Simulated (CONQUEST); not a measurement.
System: Mo, space group Im-3m (No. 229).

Structure:
```yaml
crystal:
  lattice:
    - [3.16762, 0.00000, 0.00000]
    - [0.00000, 3.16762, 0.00000]
    - [0.00000, 0.00000, 3.16762]
  atoms:
    - { symbol: Mo, position: [0.00000, 0.00000, 0.00000] }
    - { symbol: Mo, position: [0.50000, 0.50000, 0.50000] }
```

How it was computed, with CONQUEST 1.3: DFT in numerical atomic orbitals with pseudopotentials, no spin polarisation; energies at scaled volumes of the given cell, shape and fractions fixed, counted from the fit's minimum, third-order Birch-Murnaghan fit. Level: PBE.

- k mesh: 8×8×8
- occupations: Fermi–Dirac
- smearing width: 0.05 eV
- potentials: PseudoDojo NC PBE
- program settings: basis DZ, grid points 32,32,32

Predict the energy and pressure against volume. The volume takes the values 14.94, 15.26, 15.57, 15.89, 16.21, 16.53, 16.85 Å³/atom.

A third-order Birch–Murnaghan fit gives V0 = 15.75 Å³/atom, B0 = 283 GPa and B′ = 4.3. The energy is 40.92 meV/atom at volume 14.94 Å³/atom and 59.50 meV/atom at 16.85 Å³/atom; the lowest computed point is at volume 15.89 Å³/atom (1.31 meV/atom), and no other minimum shows. The pressure falls from 17.17 GPa at volume 14.94 Å³/atom to −16.33 GPa at 16.85 Å³/atom, and changes sign near 15.76 Å³/atom.

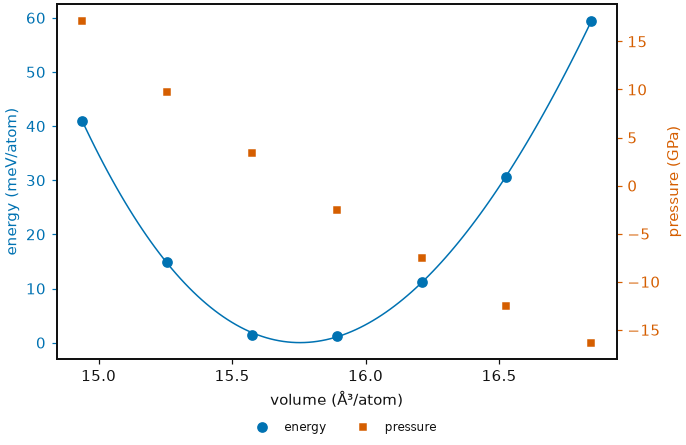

Note: small atomic basis.

The PBE equation of state behind this took 18 min on one thread of AMD EPYC (Zen 3). The host was shared with other jobs.
